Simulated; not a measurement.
# MoS2: the cost of one run

Computed with an electronic-structure code (DFT PBE+D3(BJ), scalar-relativistic, plane waves, PAW, unless a step's input says otherwise).

3 further runs of the same task are left out: 3 set aside as unsound or not needed.

## (1) Starting point

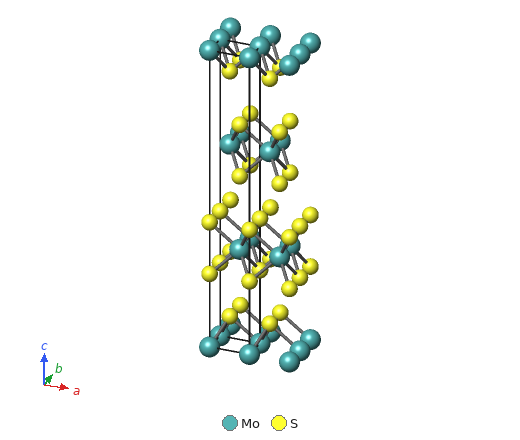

Start, viewed slightly off an axis; molybdenum teal, sulfur yellow. 2×2×1 cells are drawn. Atoms on the faces are drawn again on the opposite ones. The cell drawn here is the conventional one.

Structure file:

```
Mo S
1.0
     1.57656    0.91022    5.99737
    -1.57656    0.91022    5.99737
     0.00000   -1.82045    5.99737
Mo S
1 2
Direct
  0.00002 0.00002 0.00002
  0.75354 0.75354 0.75354
  0.57974 0.57974 0.57974
```

It is the result of an earlier relaxation at this level (volume 17.21 Å³/atom; gap on the mesh: 0.79 eV).

## (2) Zero of energy

The reference gives a free energy of -6764.0504 eV, pressure 0.00 GPa, largest force 0.001 eV/Å and gap on the mesh 0.89 eV. It was computed beforehand with the settings of the runs below.

## (3) The disturbance

All atoms moved at random, sigma 0.1 Å a component. Displacements in the unstrained cell, with the mean shift removed:

| atom | ux (Å) | uy (Å) | uz (Å) |
| --- | --- | --- | --- |
| Mo1 | 0.034 | -0.152 | 0.068 |
| S2 | -0.061 | -0.013 | -0.060 |
| S3 | 0.027 | 0.165 | -0.008 |

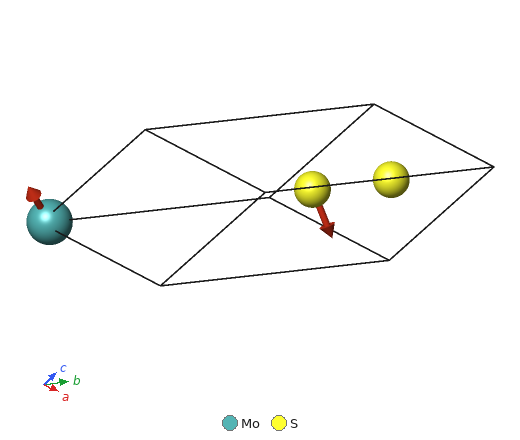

The displacements as arrows, enlarged. Each atom of the cell is drawn once.

## (4) The disturbed cell, one point

Contents of input.yaml:

```yaml
crystal:
  lattice:
    - [1.5765553979, 0.9102246834, 5.997373112]
    - [-1.5765553979, 0.9102246834, 5.997373112]
    - [0.0, -1.8204493668, 5.997373112]
  atoms:
    - { symbol: Mo, position: [-0.0131759387, -0.0346903552, 0.059307464] }
    - { symbol: S, position: [0.7283333978, 0.7671634099, 0.7550972825] }
    - { symbol: S, position: [0.6181425408, 0.6008269453, 0.5188952534] }
basis:
  ecutwfc: 420
kpoints:
  mp_grid: { grid: [9, 9, 9] }
hamiltonian:
  xc: pbe
  dispersion: d3bj
scf:
  occupations: { method: gaussian, width: 0.05 }
output:
  forces: true
  stress: true
  eigenvalues: true
```

Command:

```console
dft run input.yaml --threads 1 --pin off --max-ram 2560MiB --backend cpu --events-out ev --progress --plain --runs-dir out
```

**Question.** How long does this run take on 1 thread of Intel Xeon 6975P-C (Granite Rapids), shared host, and how much memory does it need?

About 13 s, with a peak of 0.63 GiB.
